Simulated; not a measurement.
# Si_O in HfO2 (P2_1/c), charge 0

How does the lattice of HfO2 (P2_1/c) respond to Si_O at charge 0, and which states lie at the filling edge? The model is a cell of 96 host atoms with 1 O taken out and 1 Si put in.

Method: plane-wave PAW DFT, r2SCAN; relaxation and single points of a defect supercell.

**1. Starting point**

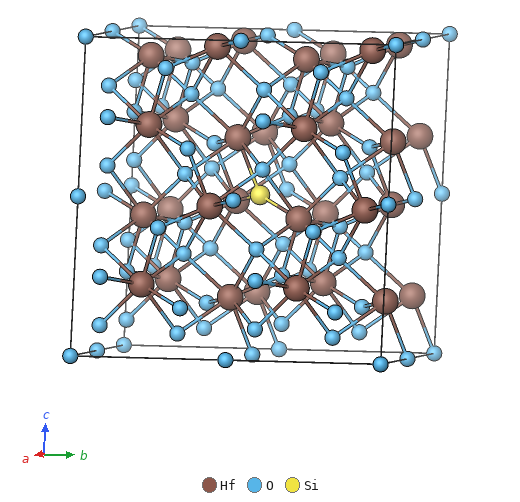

The starting structure, seen slightly off an axis (hafnium brown, oxygen blue, silicon yellow). Bonds to atoms that aren't drawn are left out. Some periodic images of atoms are drawn too.

The cell holds 96 atoms: 32 Hf, 63 O and 1 Si. Cell: a = 10.229 Å, b = 10.363 Å, c = 10.593 Å, α = 90.0°, β = 99.5°, γ = 90.0°. It derives from HfO2 (space group P2_1/c). Nearest the centre at fractional (0.535, 0.583, 0.422): Si84 at 0.00 Å, Hf73 at 2.04 Å, Hf2 at 2.05 Å, Hf88 at 2.14 Å, O91 at 2.53 Å, O22 at 2.57 Å, O81 at 2.79 Å, O93 at 2.79 Å.

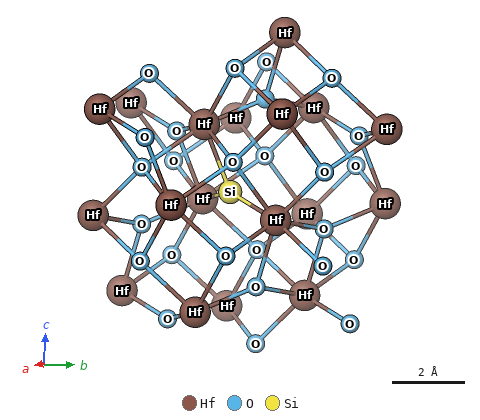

The atoms within 5 Å of the centre.

Screening for the image-charge correction: ε∞ = principal values (4.68, 5.06, 5.10), ε0 = principal values (15.30, 19.46, 21.76), computed on the host (DFPT, PBEsol, on the r2SCAN cell), and a cell off the functional's own equilibrium shifts the ionic part.

The cell's shortest repeat is 10.2 Å.

**2. Relaxation, r2SCAN**

Each atom starts 0.05 Å or so off its site in a random direction. Forces are taken at one point at (¼, ¼, ¼).

Contents of q0.relax/input.yaml:

```yaml
crystal:
  lattice:
    - [10.22945049, 0.0, 0.00878192]
    - [0.0, 10.36262867, 0.0]
    - [-1.7504376, 0.0, 10.44767514]
  atoms:
    - { symbol: Hf, position: [0.13808867, 0.22908642, 0.35413071] }
    - { symbol: Hf, position: [0.36191133, 0.47908642, 0.39586929] }
    - { symbol: Hf, position: [0.36191133, 0.27091358, 0.14586929] }
[... 1 atom line left out ...]
    - { symbol: O, position: [0.22399849, 0.37118579, 0.48921096] }
[... 2 atom lines left out ...]
    - { symbol: O, position: [0.22399849, 0.37881421, 0.23921096] }
[... 1 atom line left out ...]
    - { symbol: O, position: [0.46502867, 0.41673768, 0.07786839] }
    - { symbol: O, position: [0.46502867, 0.33326232, 0.32786839] }
[... 3 atom lines left out ...]
    - { symbol: Hf, position: [0.36191133, 0.27091358, 0.64586929] }
[... 6 atom lines left out ...]
    - { symbol: O, position: [0.46502867, 0.41673768, 0.57786839] }
[... 2 atom lines left out ...]
    - { symbol: Hf, position: [0.13808867, 0.72908642, 0.35413071] }
    - { symbol: Hf, position: [0.36191133, 0.97908642, 0.39586929] }
    - { symbol: Hf, position: [0.36191133, 0.77091358, 0.14586929] }
    - { symbol: Hf, position: [0.13808867, 0.52091358, 0.10413071] }
    - { symbol: O, position: [0.22399849, 0.87118579, 0.48921096] }
    - { symbol: O, position: [0.27600151, 0.62118579, 0.26078904] }
    - { symbol: O, position: [0.27600151, 0.62881421, 0.01078904] }
    - { symbol: O, position: [0.22399849, 0.87881421, 0.23921096] }
[... 1 atom line left out ...]
    - { symbol: O, position: [0.46502867, 0.91673768, 0.07786839] }
    - { symbol: O, position: [0.46502867, 0.83326232, 0.32786839] }
[... 3 atom lines left out ...]
    - { symbol: Hf, position: [0.36191133, 0.77091358, 0.64586929] }
    - { symbol: Hf, position: [0.13808867, 0.52091358, 0.60413071] }
[... 1 atom line left out ...]
    - { symbol: O, position: [0.27600151, 0.62118579, 0.76078904] }
    - { symbol: O, position: [0.27600151, 0.62881421, 0.51078904] }
[... 2 atom lines left out ...]
    - { symbol: O, position: [0.46502867, 0.91673768, 0.57786839] }
[... 2 atom lines left out ...]
    - { symbol: Hf, position: [0.63808867, 0.22908642, 0.35413071] }
    - { symbol: Hf, position: [0.86191133, 0.47908642, 0.39586929] }
[... 2 atom lines left out ...]
    - { symbol: O, position: [0.72399849, 0.37118579, 0.48921096] }
[... 2 atom lines left out ...]
    - { symbol: O, position: [0.72399849, 0.37881421, 0.23921096] }
[... 6 atom lines left out ...]
    - { symbol: Hf, position: [0.86191133, 0.27091358, 0.64586929] }
    - { symbol: Hf, position: [0.63808867, 0.02091358, 0.60413071] }
[... 3 atom lines left out ...]
    - { symbol: O, position: [0.72399849, 0.37881421, 0.73921096] }
[... 1 atom line left out ...]
    - { symbol: O, position: [0.96502867, 0.41673768, 0.57786839] }
[... 2 atom lines left out ...]
    - { symbol: Hf, position: [0.63808867, 0.72908642, 0.35413071] }
[... 2 atom lines left out ...]
    - { symbol: Hf, position: [0.63808867, 0.52091358, 0.10413071] }
    - { symbol: O, position: [0.72399849, 0.87118579, 0.48921096] }
    - { symbol: O, position: [0.77600151, 0.62118579, 0.26078904] }
[... 1 atom line left out ...]
    - { symbol: O, position: [0.72399849, 0.87881421, 0.23921096] }
    - { symbol: O, position: [0.53497133, 0.66673768, 0.17213161] }
[... 2 atom lines left out ...]
    - { symbol: Si, position: [0.53497133, 0.58326232, 0.42213161] }
    - { symbol: Hf, position: [0.63808867, 0.72908642, 0.85413071] }
[... 1 atom line left out ...]
    - { symbol: Hf, position: [0.86191133, 0.77091358, 0.64586929] }
    - { symbol: Hf, position: [0.63808867, 0.52091358, 0.60413071] }
[... 1 atom line left out ...]
    - { symbol: O, position: [0.77600151, 0.62118579, 0.76078904] }
    - { symbol: O, position: [0.77600151, 0.62881421, 0.51078904] }
    - { symbol: O, position: [0.72399849, 0.87881421, 0.73921096] }
    - { symbol: O, position: [0.53497133, 0.66673768, 0.67213161] }
[... 2 atom lines left out ...]
    - { symbol: O, position: [0.53497133, 0.58326232, 0.92213161] }
  host:
    repeats: [2, 2, 2]
    atoms:
      - { symbol: Hf, position: [0.27617734, 0.45817284, 0.70826142] }
      - { symbol: Hf, position: [0.72382266, 0.95817284, 0.79173858] }
      # ... 10 more atoms of the perfect host
basis:
  ecutwfc: 500
  xc_grid: 2
hamiltonian:
  xc: r2scan
  pseudopotentials: { kind: paw, paw: { folder: soft_1 } }
kpoints:
  mp_grid: { grid: [1, 1, 1], shift: [0.25, 0.25, 0.25] }
scf:
  occupations: { method: fixed }
  max_iter: 100
output:
  forces: true
  charged_corrections:
    epsilon: [[5.04, 0.0, 0.14], [0.0, 5.06, 0.0], [0.14, 0.0, 4.74]]
    static_epsilon: [[21.35, 0.0, 1.58], [0.0, 19.46, 0.0], [1.58, 0.0, 15.71]]
    defect_position: [0.534971, 0.583262, 0.422132]
relax:
  f_tol: 0.02
  max_steps: 80
  random_displacement: { amplitude: 0.05, seed: 5697 }
checkpoint:
  write: "../q0.relax.run"
  compress: false
  write_wavefunctions: true
  write_every: 100000
```

On the command line:

```bash
dft run input.yaml --threads 32 --pin off --max-ram 56524MiB --backend cuda --events-out ev --progress --plain --runs-dir out --max-vram 78GiB
```

The program printed:

```text
[... repeated set-up lines and file paths are left out, and long positions are rounded to six places ...]
Engine: dft, aarch64-unknown-linux-gnu
[...]
Pseudopotential: Hf, paw, valence charge 26, recommended cutoff 500 eV (meta_gga), soft_1/Hf.paw
Pseudopotential: O, paw, valence charge 6, recommended cutoff 500 eV (meta_gga), soft_1/O.paw
Pseudopotential: Si, paw, valence charge 4, recommended cutoff 500 eV (meta_gga), soft_1/Si.paw
Functional definition: r2SCAN
[...]
Crystal: 96 atoms, lattice volume = 1107.655 Å³
Basis set: ecut = 500 eV, 28081 PW (Γ), exchange–correlation on 150×160×160 points (8 copies of the dense FFT grid, shifted against one another)
Bands: 729, of which v1, the nominal top of the filled ones, is band 607 counted from 1 (606 counted from 0)
[...]
k-points: 1
[...]
SCF 1 converged in 17 iterations: F = -540120.833530 eV  dr2 = 1.82e-6
[...]
relax step   1: F+E_penalty+E_count = -540120.83353044 eV  Δ(F+E_penalty+E_count) = +0.000e0 eV  max|allowed force component| = 9.884e0 eV/Å  Δτ_max = 0.0000 Å  (17 SCF iters, dr2 threshold 1.00e-5 eV [...]
[... the SCF cycles and remarks between the steps are left out from here to the last step ...]
relax step   9: F+E_penalty+E_count = -540131.10419715 eV  Δ(F+E_penalty+E_count) = -7.029e-2 eV  max|allowed force component| = 6.942e-1 eV/Å  Δτ_max = 0.0960 Å  (6 SCF iters, dr2 threshold 1.00e-4 e [...]
relax step  11: F+E_penalty+E_count = -540131.25174633 eV  Δ(F+E_penalty+E_count) = -2.190e-2 eV  max|allowed force component| = 1.986e0 eV/Å  Δτ_max = 0.1952 Å  (7 SCF iters, dr2 threshold 5.53e-5 eV [...]
[...]
relax step  19: F+E_penalty+E_count = -540131.60385273 eV  Δ(F+E_penalty+E_count) = -2.025e-3 eV  max|allowed force component| = 3.076e-2 eV/Å  Δτ_max = 0.0067 Å  (5 SCF iters, dr2 threshold 3.17e-6 e [...]
[...]
SCF converged after 2 iterations
[...]
```

Elapsed: 27 s, on 1 × NVIDIA GB200 with 32 threads of Arm Neoverse V2, shared host; peak memory 2.6 GiB; 82 s of CPU time.

Relaxation path:

| step | energy less that of the first step (eV) | largest force component (eV/Å) |
| --- | --- | --- |
| 1 | 0.0000 | 9.8843 |
| 2 | -5.2902 | 4.1844 |
| 3 | -8.0386 | 1.3928 |
| 4 | -8.8035 | 1.2754 |
| 5 | -9.3296 | 0.9183 |
| 6 | -9.7348 | 0.6759 |
| 7 | -10.0191 | 0.6217 |
| 8 | -10.2004 | 0.4592 |
| 9 | -10.2707 | 0.6942 |
| 10 | -10.3963 | 0.4041 |
| 11 | -10.4182 | 1.9859 |
| 12 | -10.6515 | 0.5320 |
| 13 | -10.6699 | 0.8416 |
| 14 | -10.7402 | 0.1626 |
| 15 | -10.7350 | 0.4702 |
| 16 | -10.7579 | 0.1472 |
| 17 | -10.7615 | 0.2097 |
| 18 | -10.7683 | 0.1087 |
| 19 | -10.7703 | 0.0308 |
| 20 | -10.7709 | 0.0168 |

Relaxation step 15 was tried and not accepted.

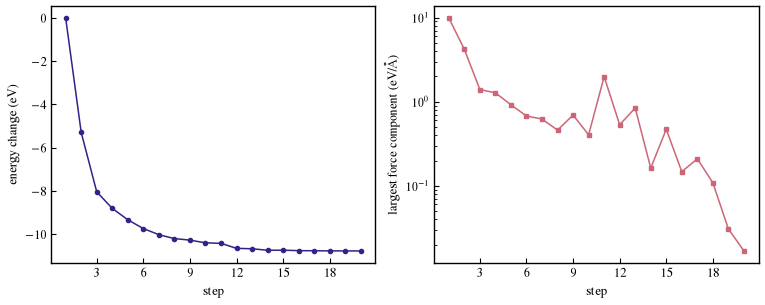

Energy and largest force along the relaxation.

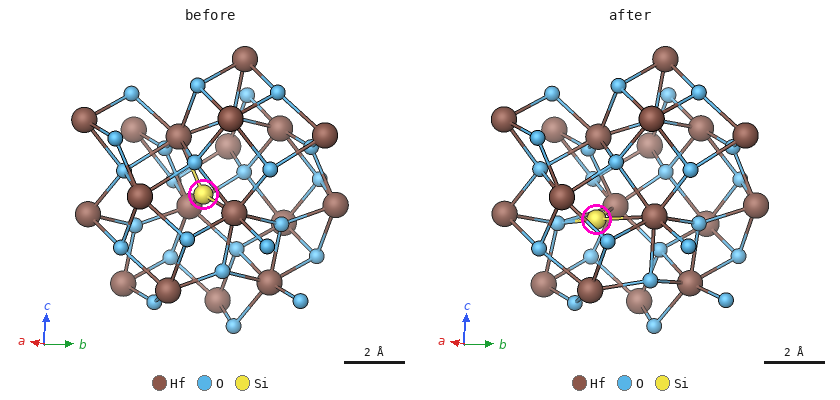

Before and after: the atoms that start within 5 Å of the centre. Si84, which moves most, is ringed if it is among them.

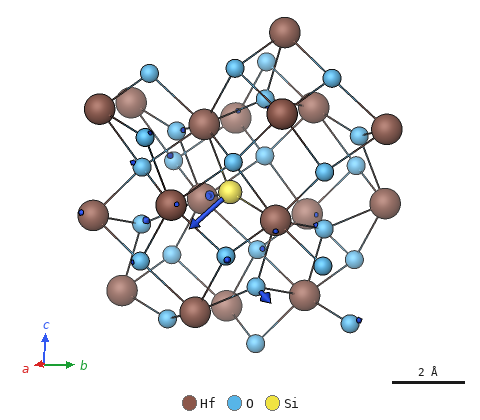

Displacements in the relaxation from the typed sites near the centre, scaled, the mean shift taken out; the longest in the cell stands for 1.23 Å.

The atoms that moved most (Å, from the sites as typed, ahead of the random displacement, the mean shift of all atoms taken out):

| atom | dx | dy | dz | length |
| --- | --- | --- | --- | --- |
| Si84 | 0.318 | -0.852 | -0.829 | 1.231 |
| O81 | 0.209 | 0.332 | -0.301 | 0.494 |
| Hf2 | -0.338 | 0.081 | 0.049 | 0.351 |
| O11 | 0.159 | 0.121 | 0.084 | 0.217 |
| O78 | 0.161 | 0.053 | -0.059 | 0.179 |
| O34 | -0.081 | 0.138 | 0.059 | 0.170 |
| O5 | -0.121 | -0.078 | 0.078 | 0.164 |
| O53 | 0.034 | -0.143 | 0.071 | 0.163 |

The largest force component ends at 0.0168 eV/Å, within the tolerance of 0.02 eV/Å. The energy fell by 10.77 eV, counted from the randomly displaced start.

Neighbours of Si84 at the end:

| atom | distance (Å) |
| --- | --- |
| O11 | 1.768 |
| Hf2 | 2.460 |
| Hf73 | 2.561 |
| O56 | 2.627 |
| O53 | 2.671 |
| Hf76 | 2.769 |
| Hf88 | 2.778 |
| O10 | 2.935 |
| O81 | 2.940 |
| O22 | 2.949 |

Among the atoms that came to bonding distance: O11–Si84 1.77 Å (from 2.83).

**3. Single point on the relaxed structure**

Defect states can disperse in a cell of this size, so the energy is taken again at a 2×2×2 shifted mesh, on the relaxed structure. This run also reports how far each state near the gap is spread.

The sampling is now a 2×2×2 shifted mesh.

Contents of q0.point/input.yaml:

```yaml
crystal:
  checkpoint: "../q0.relax.run"
  host: checkpoint
basis:
  ecutwfc: 500
  xc_grid: 2
hamiltonian:
  xc: r2scan
  pseudopotentials: { kind: paw, paw: { folder: soft_1 } }
kpoints:
  mp_grid: { grid: [2, 2, 2], shift: [0.5, 0.5, 0.5] }
scf:
  occupations: { method: fermi_dirac, width: 0.01 }
  max_iter: 100
output:
  forces: true
  eigenvalues: true
  charged_corrections:
    epsilon: [[5.04, 0.0, 0.14], [0.0, 5.06, 0.0], [0.14, 0.0, 4.74]]
    static_epsilon: [[21.35, 0.0, 1.58], [0.0, 19.46, 0.0], [1.58, 0.0, 15.71]]
    defect_position: [0.534971, 0.583262, 0.422132]
  eigenstates: { localisation: true }
  populations: true
  band_densities: [{ bands: [v1, v1] }, { bands: [c1, c1] }]
  write_density: true
  write_potential: true
  volumetric_format: npy
checkpoint:
  read: "../q0.relax.run"
  write: "../q0.point.run"
  compress: false
  write_wavefunctions: false
  write_every: 100000
```

The program printed:

```text
crystal.checkpoint: the structure is that of <dir>, a `relax` run, at its step 20: its result, under r2scan at a charge of 0 e; 96 atoms read, 0 with a starting moment; crystal.structure_sha256 for th [...]
[...]
Crystal: 96 atoms, lattice volume = 1107.655 Å³
Basis set: ecut = 500 eV, 28081 PW (Γ), exchange–correlation on 150×160×160 points (8 copies of the dense FFT grid, shifted against one another)
Bands: 729, of which v1, the nominal top of the filled ones, is band 607 counted from 1 (606 counted from 0)
[...]
SCF iter   2: F=—  HF=-540131.596598 eV  |F-HF|=—  |Δ(HF+E_count)|=   7.01e-3  Δρ=3.12e-5  dr2=7.76e-6  dr2_τ=4.91e-7  ethr=2.90e-9  ⟨swp⟩=2.0  Hψ=3684  notcnv=0
[...]
SCF iter   4: F=—  HF=-540131.596598 eV  |F-HF|=—  |Δ(HF+E_count)|=   9.20e-9  Δρ=3.47e-6  dr2=1.22e-7  dr2_τ=8.22e-9  ethr=9.03e-11  ⟨swp⟩=2.0  Hψ=5334  notcnv=0
SCF iter   5: F=-540131.596598 eV  HF=-540131.596598 eV  |F-HF|=2.10e-8  |Δ(HF+E_count)|=   7.68e-9  Δρ=1.60e-6  dr2=2.55e-8  dr2_τ=2.82e-9  ethr=8.24e-12  ⟨swp⟩=10.0  Hψ=27652  notcnv=0
SCF 1 converged in 5 iterations: F = -540131.596598 eV  dr2 = 2.55e-8
[...]
SCF converged after 5 iterations
[...]
--- Löwdin populations: 96 sites ---
[...]
spilling = 0.002739 (of n_electrons = 1214.000000)
--- Band densities, each state counted as filled ---
[...]
```

Wall time 6.6 s (1 × NVIDIA GB200 with 32 threads); peak memory 4 GiB.

Under r2SCAN at a 2×2×2 shifted mesh the largest force component on this structure is 0.01 eV/Å.

From eigenstates.tsv, first k-point; energies on the run's zero. The participation number counts the atoms that a state is spread over, of 96; bands count from 0.

| spin | band | energy (eV) | occupation | participation | largest share on | share |
| --- | --- | --- | --- | --- | --- | --- |
| both | 601 | 12.339 | 2.00 | 41.8 | O59 | 0.05 |
| both | 602 | 12.389 | 2.00 | 31.5 | O81 | 0.11 |
| both | 603 | 12.512 | 2.00 | 19.3 | O96 | 0.09 |
| both | 604 | 12.582 | 2.00 | 21.3 | O59 | 0.07 |
| both | 605 | 14.746 | 2.00 | 6.5 | Si84 | 0.35 |
| both | 606 | 15.660 | 2.00 | 5.9 | Si84 | 0.38 |
| both | 607 | 17.134 | 0.00 | 12.6 | Hf73 | 0.16 |
| both | 608 | 17.469 | 0.00 | 52.1 | Hf73 | 0.06 |
| both | 609 | 17.548 | 0.00 | 51.1 | Hf73 | 0.06 |
| both | 610 | 17.627 | 0.00 | 47.0 | Hf73 | 0.08 |
| both | 611 | 17.710 | 0.00 | 42.1 | Hf2 | 0.07 |

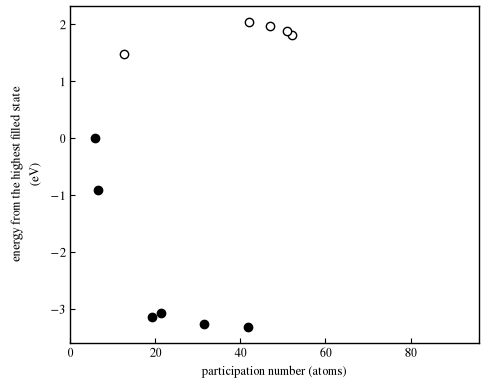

States next to the filling edge at the first k-point: energy against spread. Filled marks are occupied, open marks empty.

Under r2SCAN at the first k-point of a 2×2×2 shifted mesh, the highest filled state is spread over 6 of 96 atoms, and the lowest empty one, 1.47 eV above it, is spread over 13 of 96 atoms.

From the caveats of place-levels on the r2SCAN run of this state at a 2×2×2 shifted mesh, each cut to its opening words:

- charge 0: its alignment with the host at atomic sites is doubtful: the mean over the far sites moves by +0.0659 eV from their farther parts to their nearer, more than [...]

**4. Outcome**

| Quantity | Value |
| --- | --- |
| charge | 0 |
| total moment | none, the run has no spin polarisation |
| energy gained in the first finished relaxation of this state as set up | 10.77 eV, from the randomly displaced start |
| largest displacement from the ideal sites | 1.23 Å |
| neighbours of Si84 | O 1.77, Hf 2.46, Hf 2.56, O 2.63, O 2.67, Hf 2.77, Hf 2.78 Å |
| move of Si84 off its site | 1.23 Å |
| highest filled state at the first k-point | spread over 6 of 96 atoms |
| lowest empty state at the first k-point | 1.47 eV above it, spread over 13 of 96 atoms |

At charge 0 the cell relaxes by 10.77 eV from its start (a figure that depends in part on that start) in its first finished relaxation; after the last one (r2SCAN) atoms stand up to 1.23 Å from the ideal sites; at the first k-point the highest filled state is spread over 6 of 96 atoms and the lowest empty one lies 1.47 eV above it. place-levels (r2SCAN) holds charge 0 at 0 μB (lowest) and 2 μB (0.68 eV over the lowest), and puts (0/−1) at 4.02 eV (no change of the lowest state) above the valence top, with a gap of 4.60 eV. The energy fell by 10.771 eV from the randomly displaced start; against the sites as typed, Si84 ends farthest off, by 1.23 Å, once the mean shift is taken out. Si84 ends 1.23 Å from where it was put, so the defect's name tells the start alone. Limits: r2SCAN makes the gap too small and tends to spread out bound carriers; spin–orbit coupling, which can matter with heavy atoms, is left out.

[Logs are printed without paths, hosts, clocks, repeated set-up lines and the standing remarks that a program may print on its own settings, such as how far it seeks lower states.]

[Hosts, paths, dates, database ids (printed as entryN), source tags and the programs' standing remarks are cut or masked in the printed files.]

[A defect's name tells the site on which it was built; relaxed atoms can leave that site.]

[For some hosts the program warned that the k-mesh of the response run may be too coarse for force constants and the static dielectric constant; such warnings are not shown here.]
